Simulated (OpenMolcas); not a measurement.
## Run report: Cr⁴⁺, multiconfigurational calculation

- system: Cr⁴⁺, among 6 point charges of −1.6 e at 1.73 Å, tetragonal octahedron (D4h), axial distortion 1.08, whose field is part of the energies.
- method: state-averaged SS-CASPT2, IPEA shift 0.25, imaginary shift 0.1 hartree, closed shells 3s 3p correlated, active space 2 electrons in the shell 3d, basis ANO-RCC-VDZP, DKH2 scalar Hamiltonian, spin-orbit coupling by RASSI with atomic mean-field integrals (OpenMolcas)

**Input file**
```
&GATEWAY
Coord
1

Cr 0.0 0.0 0.0
Basis=ANO-RCC-VDZP
Group=XYZ
NoMove
AngMom=0.0 0.0 0.0
AMFI
XField
3 Angstrom 0
1.730000 0.000000 0.000000 -1.600000
0.000000 1.730000 0.000000 -1.600000
0.000000 0.000000 1.868400 -1.600000
&SEWARD
&RASSCF
FileOrb=start.orb
Symmetry=1
Spin=3
nActEl=2 0 0
Inactive=3 6
Ras2=5 0
CIRoot=10 10 1
SDav=10
CIMx=300
Iter=120 100
PrWF=0.3
OrbListing=Nothing
MaxOrb=0
>>> COPY $Project.JobIph JOB001
&RASSCF
FileOrb=start.orb
Symmetry=1
Spin=1
nActEl=2 0 0
Inactive=3 6
Ras2=5 0
CIRoot=15 15 1
SDav=15
CIMx=300
Iter=120 100
PrWF=0.3
OrbListing=Nothing
MaxOrb=0
>>> COPY $Project.JobIph JOB002
&RASSI
NrOfJobIphs=2 10 15
1 2 3 4 5 6 7 8 9 10
1 2 3 4 5 6 7 8 9 10 11 12 13 14 15
IphNames
JOB001
JOB002
EJob
SpinOrbit
DIPRint=1.0
SOCoupling=1000.0
Subsets=2
Property=9
'ANGMOM' 1 'ANGMOM' 2 'ANGMOM' 3 'MLTPL  1' 1 'MLTPL  1' 2 'MLTPL  1' 3
'AMFI' 1 'AMFI' 2 'AMFI' 3
SOProperty=3
'ANGMOM' 1 'ANGMOM' 2 'ANGMOM' 3
>>> COPY JOB001 $Project.JobIph
&CASPT2
Multistate=10 1 2 3 4 5 6 7 8 9 10
NoMult
Frozen=2 3
IPEA=0.25
Imaginary=0.1
MaxIter=60
WThr=0.0 0.3 0.05
PrWF=0.5
NoMix
>>> COPY JOB002 $Project.JobIph
&CASPT2
Multistate=15 1 2 3 4 5 6 7 8 9 10 11 12 13 14 15
NoMult
Frozen=2 3
IPEA=0.25
Imaginary=0.1
MaxIter=60
WThr=0.0 0.3 0.05
PrWF=0.5
NoMix
```

The file start.orb holds starting orbitals from an earlier step. A driver script formed the levels outside the program, from RASSI's spin-orbit matrix and the CASPT2 energies (for multi-state variants, the effective Hamiltonian), averaged over the components of each term or state. The log and the time are those of the CASPT2 step.

Hardware: 1 thread of Arm Neoverse N1, 24 GiB of memory available, shared host.

Run as:
```bash
OMP_NUM_THREADS=1 MOLCAS_MEM=1689 MOLCAS_PROJECT=a pymolcas a.inp > a.log  # once for each step of the input, in one work folder
```

**The program's output (extracts)**
```
--- CASPT2 ---
Orbital specifications:
      -----------------------

      Symmetry species                           1   2
                                                ag  au
      Frozen orbitals                            2   3
      Inactive orbitals                          1   3
      Active orbitals                            5   0
      Secondary orbitals                         7  13
      Deleted orbitals                           0   0
      Number of basis functions                 15  19
Type of calculation                        SS-CASPT2
      Fock operator                              state-specific
      IPEA shift                                 0.25
      Real shift                                 0.00
      Imaginary shift                            0.10
      The input orbitals will be transformed to quasi-canonical
Reference energy:       -1057.4728995793
      E2 (Non-variational):      -0.2295689461
      Shift correction:          -0.0000637936
      E2 (Variational):          -0.2296327398
      Total energy:           -1057.7025323191
      Residual norm:              0.0000001250
      Reference weight:           0.96453
      Contributions to the CASPT2 correlation energy
      Active & Virtual Only:         -0.0035222721
      One Inactive Excited:          -0.0776822240
      Two Inactive Excited:          -0.1483644500
Reference energy:       -1057.4692309543
      E2 (Non-variational):      -0.2301193425
      Shift correction:          -0.0000649283
      E2 (Variational):          -0.2301842708
      Total energy:           -1057.6994152251
      Residual norm:              0.0000001844
      Reference weight:           0.96427
      Contributions to the CASPT2 correlation energy
      Active & Virtual Only:         -0.0035817663
      One Inactive Excited:          -0.0780290850
      Two Inactive Excited:          -0.1485084912
::    CASPT2 Root  1     Total energy:  -1057.70253232
::    CASPT2 Root  2     Total energy:  -1057.69941523
::    CASPT2 Root  3     Total energy:  -1057.69941522
::    CASPT2 Root  4     Total energy:  -1057.68145935
::    CASPT2 Root  5     Total energy:  -1057.68197831
::    CASPT2 Root  6     Total energy:  -1057.68197830
::    CASPT2 Root  7     Total energy:  -1057.65721139
::    CASPT2 Root  8     Total energy:  -1057.61733872
::    CASPT2 Root  9     Total energy:  -1057.61733869
::    CASPT2 Root 10     Total energy:  -1057.60045546
--- CASPT2 ---
Orbital specifications:
      -----------------------

      Symmetry species                           1   2
                                                ag  au
      Frozen orbitals                            2   3
      Inactive orbitals                          1   3
      Active orbitals                            5   0
      Secondary orbitals                         7  13
      Deleted orbitals                           0   0
      Number of basis functions                 15  19
Type of calculation                        SS-CASPT2
      Fock operator                              state-specific
      IPEA shift                                 0.25
      Real shift                                 0.00
      Imaginary shift                            0.10
      The input orbitals will be transformed to quasi-canonical
Reference energy:       -1057.3960607172
      E2 (Non-variational):      -0.2422701922
      Shift correction:          -0.0000743004
      E2 (Variational):          -0.2423444926
      Total energy:           -1057.6384052098
      Residual norm:              0.0000001901
      Reference weight:           0.96125
      Contributions to the CASPT2 correlation energy
      Active & Virtual Only:         -0.0081379859
      One Inactive Excited:          -0.0783390133
      Two Inactive Excited:          -0.1557931930
Reference energy:       -1057.3915704718
      E2 (Non-variational):      -0.2402016550
      Shift correction:          -0.0000712375
      E2 (Variational):          -0.2402728926
      Total energy:           -1057.6318433644
      Residual norm:              0.0000000950
      Reference weight:           0.96202
      Contributions to the CASPT2 correlation energy
      Active & Virtual Only:         -0.0073828687
      One Inactive Excited:          -0.0787128705
      Two Inactive Excited:          -0.1541059158
::    CASPT2 Root  1     Total energy:  -1057.63840521
::    CASPT2 Root  2     Total energy:  -1057.63184336
::    CASPT2 Root  3     Total energy:  -1057.63342019
::    CASPT2 Root  4     Total energy:  -1057.63342020
::    CASPT2 Root  5     Total energy:  -1057.62612952
::    CASPT2 Root  6     Total energy:  -1057.59141323
::    CASPT2 Root  7     Total energy:  -1057.59111075
::    CASPT2 Root  8     Total energy:  -1057.59111073
::    CASPT2 Root  9     Total energy:  -1057.58273381
::    CASPT2 Root 10     Total energy:  -1057.58005701
::    CASPT2 Root 11     Total energy:  -1057.58005702
::    CASPT2 Root 12     Total energy:  -1057.56858213
::    CASPT2 Root 13     Total energy:  -1057.56240901
::    CASPT2 Root 14     Total energy:  -1057.55942562
::    CASPT2 Root 15     Total energy:  -1057.44007558
```

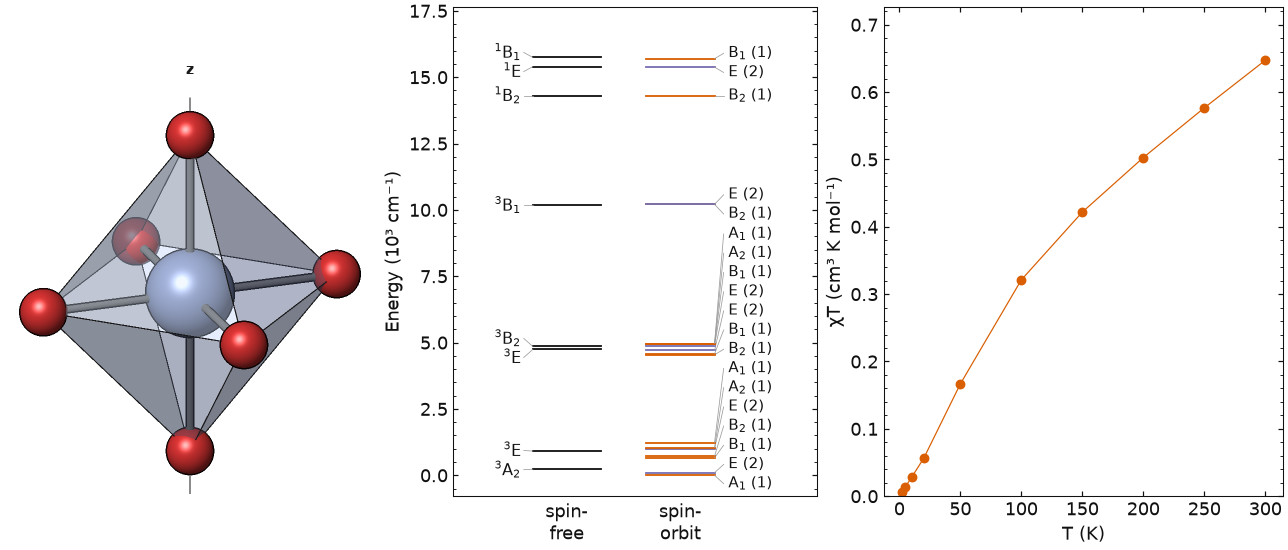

Cr⁴⁺ (3d²) among 6 point charges of −1.6 e at 1.73 Å, arranged as: tetragonal octahedron (D4h), axial distortion 1.08, with its levels and susceptibility. Labels give the representation in O, Td, D4 or D3 as the site allows (double group for half-integer spin) where it could be assigned and, in brackets, the degeneracy; spin-free states, where drawn, share the zero of the spin-orbit levels. Powder susceptibility by Van Vleck's formula. The ground level is A₁, non-degenerate, 100 % from states of spin multiplicity 3. The next level lies at 96 cm⁻¹ (E). The lowest spin-free state is ³A₂, from the free-ion F term; of the same spin there follow at 684 cm⁻¹ (³E), 4,510 cm⁻¹ (³E) and 4,620 cm⁻¹ (³B₂) above it. χT is 0.00556 cm³ K mol⁻¹ at 2 K and 0.647 at 300 K, an effective moment of 2.28 μB.

**Results in brief**

| quantity | value |
| --- | --- |
| outcome | converged |
| energy of the lowest spin-free term | −1057.70253 hartree |
| energy of the lowest spin-orbit level | −1057.70357 hartree |
| CASPT2 correlation energy | −0.2296 hartree |
| largest spread among components of a term | 0.0 cm⁻¹ |
| lowest reference weight | 0.955 |
| wall time | 2.6 s |

**Remarks**

Caveats: point charges lack covalency, field too small at true ligand charges.
